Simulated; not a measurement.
# AlP (F-43m): refractive index against wavelength

The refractive index of AlP (F-43m) below the direct gap (3.35 eV on the mesh) is read from one computed spectrum, n = √(Re ε).

Symmetry: F-43m, No. 216, cubic system. Conventional cell: a = 5.451 Å, b = 5.451 Å, c = 5.451 Å, α = 90.00°, β = 90.00°, γ = 90.00°. P on site c is surrounded by 4 Al at 2.36 Å. Around Al on site a lie 4 P at 2.36 Å.

Method: PBE, independent particles, k-mesh 8×8×8 with interpolation inside its cells, Gaussian parameter 0.1 eV.

Launch of the response step: `dft run input.yaml --threads 4 --pin off --max-ram 8192MiB --backend cpu --events-out ev --progress --plain --runs-dir out`. The run took 3 s, on 4 threads of Arm Neoverse V1, with other jobs on the host.

```
wavelength (nm)  photon energy E (eV)       n
           1550                 0.800  2.9860
           1310                 0.946  3.0009
           1064                 1.165  3.0288
            850                 1.459  3.0776
            700                 1.771  3.1469
            633                 1.959  3.1989
            532                 2.331       ?
```

In the single-oscillator model n² − 1 = E₀E_d/(E₀² − E²), so 1/(n² − 1) = E₀/E_d − E²/(E₀E_d) is linear in E².

Working, on the rows shown:

| x = E² (eV²) | y = 1/(n² − 1) |
| --- | --- |
| 0.639837 | 0.126323 |
| 0.895757 | 0.124916 |
| 1.35784 | 0.122345 |
| 2.12762 | 0.118041 |
| 3.13716 | 0.112322 |
| 3.83641 | 0.108308 |

Means: x̄ = 1.9991, ȳ = 0.11871. Σ(x − x̄)(y − ȳ) = -0.04599, Σ(x − x̄)² = 8.164. Slope = -0.04599 / 8.164 = -0.005634; intercept = ȳ − slope · x̄ = 0.12997. Turned back into n, the line misses the rows shown by at most 0.00066.

Predict the last column of the withheld row from the fit.

At x = 5.4314 the line gives y = 0.099371, that is 3.3261. The run gave 3.3330, so the extrapolation is off by 0.0069, 2.0 % of the range in the table.

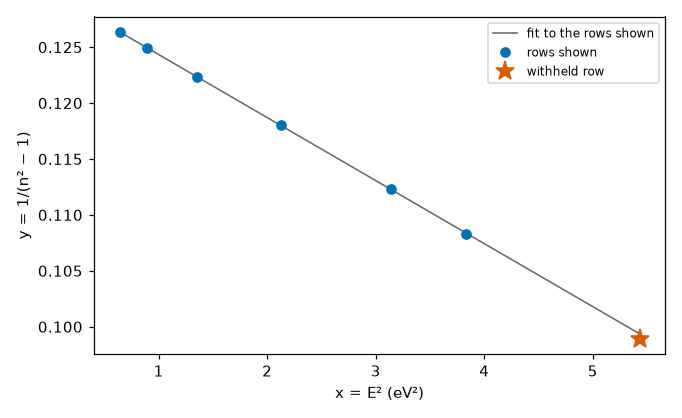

Refitted with all rows, the slope is -0.005706 and the intercept 0.13009. These give E₀ = √(intercept/−slope) = 4.77 eV and E_d = E₀/intercept = 36.7 eV; E₀ is 1.4 times the direct gap. The electronic limit at long wavelengths, without lattice vibrations, is n = √(1 + 1/intercept) = 2.947. The cell comes from an older database entry, whose edges can be off by a per cent or so. Excitons are left out and so are local fields; PBE gaps are as a rule too small.

[Logs are printed without paths, hosts, clocks, repeated set-up lines and the standing remarks that a program may print on its own settings, such as how far it seeks lower states.]
